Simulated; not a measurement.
# BrClH₃NOSi: one molecule under many settings

Aim: run BrClH₃NOSi under a spread of inputs, and see what each costs and gives.

Computed with an electronic-structure code, Gaussian basis. Level: the settings change from run to run.

## (1) The relaxed structure

The geometry comes from an earlier relaxation with PBE0-D4 in a triple-zeta def2 set; it is a stationary point, not always the lowest conformer.

8 atoms, charge 0, spin multiplicity 1.

Atoms are counted from 1 here; the program's logs count them from 0.

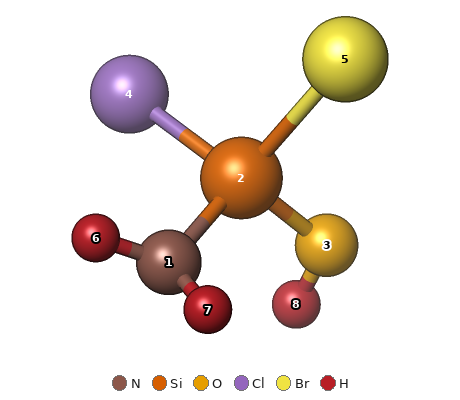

The structure; nitrogen brown, silicon orange, oxygen amber, chlorine purple, bromine yellow, hydrogen red; atoms are numbered from 1 in the order of the file.

## (2) wPBEh/6-31G*

Set apart from the defaults: charge +1, multiplicity 2, relativity set to scalar, the search for lower states set to off.

in.yaml

```yaml
crystal:
  periodic: [false, false, false]
  atoms:
    - {symbol: N, position_ang: [0.115234, 0.988799, 0.720191]}
    - {symbol: Si, position_ang: [-0.163299, -0.255058, -0.394594]}
    - {symbol: O, position_ang: [0.825706, -1.517435, -0.131686]}
    - {symbol: Cl, position_ang: [-2.135276, -0.749796, -0.188719]}
    - {symbol: Br, position_ang: [0.205394, 0.263548, -2.508403]}
    - {symbol: H, position_ang: [-0.620937, 1.647311, 0.918637]}
    - {symbol: H, position_ang: [1.024228, 1.423355, 0.762517]}
    - {symbol: H, position_ang: [0.841251, -1.858022, 0.766258]}
basis:
  gaussian: {orbitals: "6-31G*"}
total_charge: 1
magnetization: {spin_polarized: true, initial_magnetization: 1}
hamiltonian: {xc: {name: wPBEh}, pseudopotentials: {relativity: scalar}}
scf: {lower_state_search: off}
output: {forces: true}
```

Run with:

```bash
dft run in.yaml --threads 2 --pin off --events-out ev --progress --plain --max-ram 22528MiB --backend cpu
```

Log (excerpt; [...] marks lines left out):

```text
Functional definition: wPBEh
  name "wPBEh"
  cite "Heyd, Scuseria & Ernzerhof, J. Chem. Phys. 118, 8207 (2003) doi:10.1063/1.1564060"
  cite "Krukau, Vydrov, Izmaylov & Scuseria, J. Chem. Phys. 125, 224106 (2006) doi:10.1063/1.2404663"
  cite "Heyd & Scuseria, J. Chem. Phys. 120, 7274 (2004) doi:10.1063/1.1668634"
  cite "Ernzerhof & Perdew, J. Chem. Phys. 109, 3313 (1998) doi:10.1063/1.476928"
  cite "Perdew, Burke & Ernzerhof, Phys. Rev. Lett. 77, 3865 (1996) doi:10.1103/PhysRevLett.77.3865"
  parent pbe
[...]
1017 factors; integrals over basis functions are off by at most 9.1e-4 eV
99 factors; integrals over basis functions are off by at most 2.7e-7 eV
[...]
mean field -94733.98075137 eV, -3481.4095796144 hartree, gradient 3.3e-6 eV, S^2 0.759231; 0 other end points of the search recorded, 0 dependent functions left out
[...]
reference -94733.98078351 eV, -3481.4095807957 hartree; 42, 41 occupied and 67, 68 virtual orbitals, 1017 factors
Total energy: -94733.98078351 eV, -3481.4095807957 hartree
Relativity: scalar
Atom 0 at     0.115234     0.988799     0.720191 Å, force     0.294781     1.245485    -0.399118 eV/Å
Atom 1 at    -0.163299    -0.255058    -0.394594 Å, force    -1.103013    -2.820982    -0.835971 eV/Å
Atom 2 at     0.825706    -1.517435    -0.131686 Å, force    -0.011433     0.765837    -0.344990 eV/Å
Atom 3 at    -2.135276    -0.749796    -0.188719 Å, force     0.452771     0.308589    -0.020203 eV/Å
Atom 4 at     0.205394     0.263548    -2.508403 Å, force     0.092449     0.391412     0.227410 eV/Å
Atom 5 at    -0.620937     1.647311     0.918637 Å, force    -0.484874     0.394404     0.458611 eV/Å
Atom 6 at     1.024228     1.423355     0.762517 Å, force     0.652631     0.182692     0.468936 eV/Å
Atom 7 at     0.841251    -1.858022     0.766258 Å, force     0.106687    -0.467437     0.445326 eV/Å
Dipole moment:     0.374680     0.693407     0.922525 e Å
Checks for a lower state left out: stability, starts, cluster_reference, orbital_swaps, neighbouring_geometries, increment
```

It took 5.5 s on 2 threads of AMD EPYC 7R13, shared host; peak memory 0.32 GiB.

Largest force 3.142 eV/Å, ⟨S²⟩ 0.759.

## (3) revPBE0/pcseg-2

Edit in.yaml of step 2 so:

```diff
@@ -12,7 +12,4 @@
 basis:
-  gaussian: {orbitals: "6-31G*"}
-total_charge: 1
-magnetization: {spin_polarized: true, initial_magnetization: 1}
-hamiltonian: {xc: {name: wPBEh}, pseudopotentials: {relativity: scalar}}
-scf: {lower_state_search: off}
+  gaussian: {orbitals: pcseg-2}
+hamiltonian: {xc: {name: revPBE0}}
 output: {forces: true}
```

Same command.

Log (excerpt; [...] marks lines left out):

```text
Functional definition: revPBE0
  name "revPBE0"
  cite "Zhang & Yang, Phys. Rev. Lett. 80, 890 (1998) doi:10.1103/PhysRevLett.80.890"
  cite "Adamo & Barone, J. Chem. Phys. 110, 6158 (1999) doi:10.1063/1.478522"
  cite "Perdew, Burke & Ernzerhof, Phys. Rev. Lett. 77, 3865 (1996) doi:10.1103/PhysRevLett.77.3865"
[...]
1432 factors; their error is unknown
[...]
mean field -94031.45379548 eV, -3455.5921901754 hartree, gradient 4.0e-5 eV, S^2 0.000000; 0 other end points of the search recorded, 0 dependent functions left out
[...]
reference -94031.45383186 eV, -3455.5921915122 hartree; 42, 42 occupied and 171, 171 virtual orbitals, 1432 factors
Total energy: -94031.45383186 eV, -3455.5921915122 hartree
Atom 0 at     0.115234     0.988799     0.720191 Å, force     0.019933     0.120706     0.081942 eV/Å
Atom 1 at    -0.163299    -0.255058    -0.394594 Å, force    -0.026553    -0.032281    -0.042554 eV/Å
Atom 2 at     0.825706    -1.517435    -0.131686 Å, force     0.059674    -0.132214     0.174214 eV/Å
Atom 3 at    -2.135276    -0.749796    -0.188719 Å, force    -0.113809    -0.038803     0.025194 eV/Å
Atom 4 at     0.205394     0.263548    -2.508403 Å, force     0.032505     0.046054    -0.146335 eV/Å
Atom 5 at    -0.620937     1.647311     0.918637 Å, force     0.055593     0.003178     0.010094 eV/Å
Atom 6 at     1.024228     1.423355     0.762517 Å, force    -0.043718     0.001858     0.018319 eV/Å
Atom 7 at     0.841251    -1.858022     0.766258 Å, force     0.016375     0.031503    -0.120875 eV/Å
Dipole moment:     0.182353     0.273813     0.528871 e Å
```

Wall time 6.5 s (2 threads of AMD EPYC 7R13, shared host); peak memory 0.72 GiB.

Largest force 0.227 eV/Å, dipole 2.99 D.

## (4) PBE0-DH/x2c-TZVPPall

This run has the search for lower states set to full.

Edit in.yaml of step 3 so:

```diff
@@ -12,4 +12,4 @@
 basis:
-  gaussian: {orbitals: pcseg-2}
-hamiltonian: {xc: {name: revPBE0}}
-output: {forces: true}
+  gaussian: {orbitals: x2c-TZVPPall}
+hamiltonian: {xc: {name: PBE0-DH}}
+scf: {lower_state_search: full}
```

Same command.

Log (excerpt; [...] marks lines left out):

```text
Functional definition: PBE0-DH
  name "PBE0-DH"
  cite "Brémond & Adamo, J. Chem. Phys. 135, 024106 (2011) doi:10.1063/1.3604569"
  cite "Perdew, Burke & Ernzerhof, Phys. Rev. Lett. 77, 3865 (1996) doi:10.1103/PhysRevLett.77.3865"
[...]
1454 factors; integrals over basis functions are off by at most 1.3e-3 eV
[...]
mean field -94943.89222908 eV, -3489.1236841372 hartree, gradient 4.3e-6 eV, S^2 0.000000; 0 other end points of the search recorded, 0 dependent functions left out
21 core orbitals not correlated: weight in the atoms' cores, before any rotation towards them, 1.000 or more for the frozen orbitals, at most 0.000 for the correlated occupied ones
reference -94943.89224660 eV, -3489.1236847810 hartree; 21, 21 occupied and 194, 194 virtual orbitals, 1454 factors
second order -34.12489348 eV of doubles, -0.00000000 eV of singles
Total energy: -94948.15785829 eV, -3489.2804431191 hartree
Relativity: scalar
```

Wall time 9.1 s (2 threads of AMD EPYC 7R13, shared host); peak memory 0.7 GiB.

## (5) PBE-QIDH/def2-TZVPD

Set apart from the defaults: charge +1, multiplicity 2, finite nuclei.

Edit in.yaml of step 4 so:

```diff
@@ -12,4 +12,6 @@
 basis:
-  gaussian: {orbitals: x2c-TZVPPall}
-hamiltonian: {xc: {name: PBE0-DH}}
-scf: {lower_state_search: full}
+  gaussian: {orbitals: def2-TZVPD, nuclear_model: gaussian}
+total_charge: 1
+magnetization: {spin_polarized: true, initial_magnetization: 1}
+hamiltonian: {xc: {name: PBE-QIDH}}
+output: {forces: true}
```

The command is unchanged.

Log (excerpt; [...] marks lines left out):

```text
Functional definition: PBE-QIDH
  name "PBE-QIDH"
  cite "Brémond, Sancho-García, Pérez-Jiménez & Adamo, J. Chem. Phys. 141, 031101 (2014) doi:10.1063/1.4890314"
  cite "Perdew, Burke & Ernzerhof, Phys. Rev. Lett. 77, 3865 (1996) doi:10.1103/PhysRevLett.77.3865"
[...]
1608 factors; integrals over basis functions are off by at most 1.1e-3 eV
[...]
mean field -93986.52076492 eV, -3453.9409317590 hartree, gradient 9.4e-6 eV, S^2 0.767462; 3 other end points of the search recorded, 0 dependent functions left out
21 core orbitals not correlated: weight in the atoms' cores, before any rotation towards them, 1.000 or more for the frozen orbitals, at most 0.000 for the correlated occupied ones
reference -93986.52078303 eV, -3453.9409324246 hartree; 21, 20 occupied and 208, 209 virtual orbitals, 1608 factors
second order -29.96005126 eV of doubles, -0.00000000 eV of singles
[...]
Total energy: -93996.50746679 eV, -3454.3079362834 hartree
Atom 0 at     0.115234     0.988799     0.720191 Å, force     0.509263     1.905146    -0.191181 eV/Å
Atom 1 at    -0.163299    -0.255058    -0.394594 Å, force    -1.335864    -4.299657    -2.244231 eV/Å
Atom 2 at     0.825706    -1.517435    -0.131686 Å, force    -0.443694     1.307344     0.276369 eV/Å
Atom 3 at    -2.135276    -0.749796    -0.188719 Å, force     0.980179     0.509541     0.097080 eV/Å
Atom 4 at     0.205394     0.263548    -2.508403 Å, force     0.036184     0.502380     1.115886 eV/Å
Atom 5 at    -0.620937     1.647311     0.918637 Å, force    -0.444620     0.303315     0.463631 eV/Å
Atom 6 at     1.024228     1.423355     0.762517 Å, force     0.578561     0.132053     0.484836 eV/Å
Atom 7 at     0.841251    -1.858022     0.766258 Å, force     0.119992    -0.360121    -0.002391 eV/Å
Dipole moment:     0.373315     0.786105     1.226651 e Å
```

Run time: 85 s. Hardware: 2 threads of AMD EPYC 7R13, shared host; peak memory 1.4 GiB.

Largest force 5.031 eV/Å, ⟨S²⟩ 0.767.

## (6) SPW92/cc-pVTZ-DK

This run has charge +1, multiplicity 2, atoms shaken by 0.15 Å, a point charge of -1.00 e beside it.

in.yaml

```yaml
crystal:
  periodic: [false, false, false]
  atoms:
    - {symbol: N, position_ang: [0.186695, 1.250667, 0.657559]}
    - {symbol: Si, position_ang: [-0.080111, -0.284197, -0.552256]}
    - {symbol: O, position_ang: [0.773574, -1.511186, -0.129627]}
    - {symbol: Cl, position_ang: [-2.406981, -0.731280, -0.348540]}
    - {symbol: Br, position_ang: [0.036559, 0.234005, -2.693494]}
    - {symbol: H, position_ang: [-0.507815, 1.669112, 1.021142]}
    - {symbol: H, position_ang: [1.123731, 1.592947, 0.705606]}
    - {symbol: H, position_ang: [0.596210, -1.668161, 0.814187]}
basis:
  gaussian: {orbitals: cc-pVTZ-DK, point_charges: [{charge: -1.00, position_ang: [4.664, 0.904, -0.084]}]}
total_charge: 1
magnetization: {spin_polarized: true, initial_magnetization: 1}
hamiltonian: {xc: {name: SPW92}}
```

Launched as before.

Log:

```text
Functional definition: SPW92
  name "SPW92"
  cite "Dirac, Proc. Camb. Phil. Soc. 26, 376 (1930) doi:10.1017/S0305004100016108"
  cite "Slater, Phys. Rev. 81, 385 (1951) doi:10.1103/PhysRev.81.385"
  cite "Perdew & Wang, Phys. Rev. B 45, 13244 (1992) doi:10.1103/PhysRevB.45.13244"
  exchange = slater_x
  correlation = pw_c
1449 factors; their error is unknown
mean field evaluation 1: about -94733.9201 eV, gradient 8.6e1 eV
mean field evaluation 2: about -94552.2452 eV, gradient 1.8e2 eV
mean field evaluation 4: about -94753.2866 eV, gradient 3.9e1 eV
mean field evaluation 8: about -94760.6765 eV, gradient 1.3e1 eV
mean field evaluation 16: about -94761.9619 eV, gradient 8.2e-1 eV
mean field evaluation 32: about -94758.8849 eV, gradient 1.6e1 eV
mean field evaluation 64: about -94761.7858 eV, gradient 8.8e-4 eV
mean field -94761.92403196 eV, -3482.4364762355 hartree, gradient 1.4e-6 eV, S^2 0.752443; 8 other end points of the search recorded, 0 dependent functions left out
reference -94761.92406665 eV, -3482.4364775103 hartree; 42, 41 occupied and 171, 172 virtual orbitals, 1449 factors
Total energy: -94761.92406665 eV, -3482.4364775103 hartree
Relativity: scalar
```

It took 15 s on 2 threads of AMD EPYC 7R13, shared host; peak memory 0.79 GiB.

⟨S²⟩ 0.752.

(Continued in part 2 of 2.)
